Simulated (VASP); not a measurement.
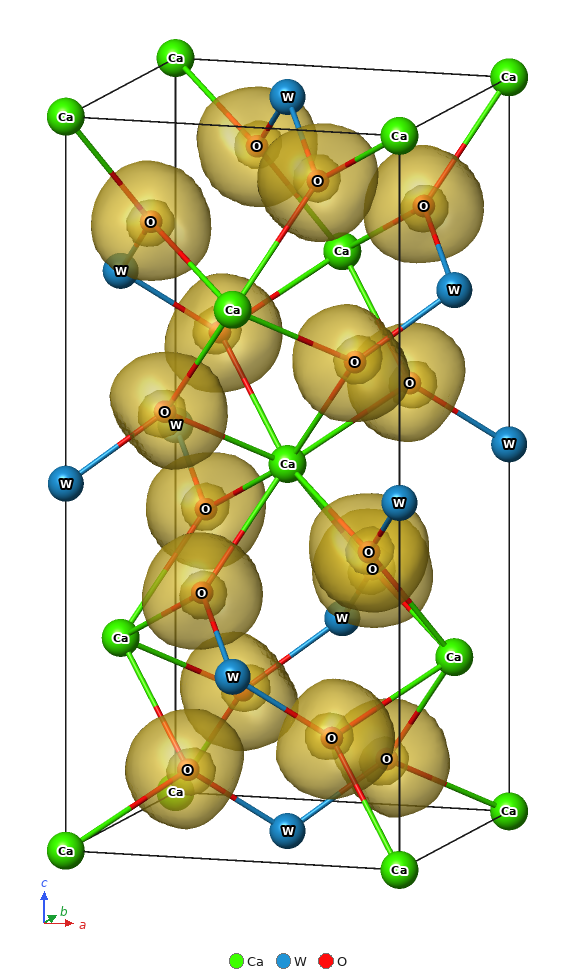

Figure 1: CaWO$_{4}$. Isosurface of the electron localisation function at 0.7 (yellow), seen slightly off an axis. Core shells and regions of very low density are left out. Sticks mark near contacts.

Space group I4₁/a; not relaxed (largest force 0.4 eV/Å); computed pressure about 18 GPa in this cell.

All numbers below come from VASP, VASP Kohn-Sham DFT of a periodic cell, PBE, VASP PAW PBE potentials, recommended.

Core electrons are frozen (PAW), and the valence fields are smoothed inside the atomic spheres.

### Where are the electrons localised?

The ELF exceeds this value in 16 regions wrapped around O (the valence shell of each), counted in one cell of 24 atoms. Regions shared between cells count once. Profiles from the grid: W–O (1.79 Å): the ELF peaks at about 0.80 in the valence shell of O, 0.6 Å from its nucleus, and is about 0.45 at the midpoint. Ca–O (2.33 Å): the ELF peaks at about 0.85 in the valence shell of O, 0.7 Å from its nucleus, and drops to about 0.05 between the two atoms (a largely ionic contact).

Timing: the PBE single point behind this (12 atoms in its input) took 22 min of wall time on one MPI rank of Intel Xeon Platinum 8488C (Sapphire Rapids). Launch command: `mpirun -np 1 vasp_std > vasp.out`. The host was shared with other jobs.
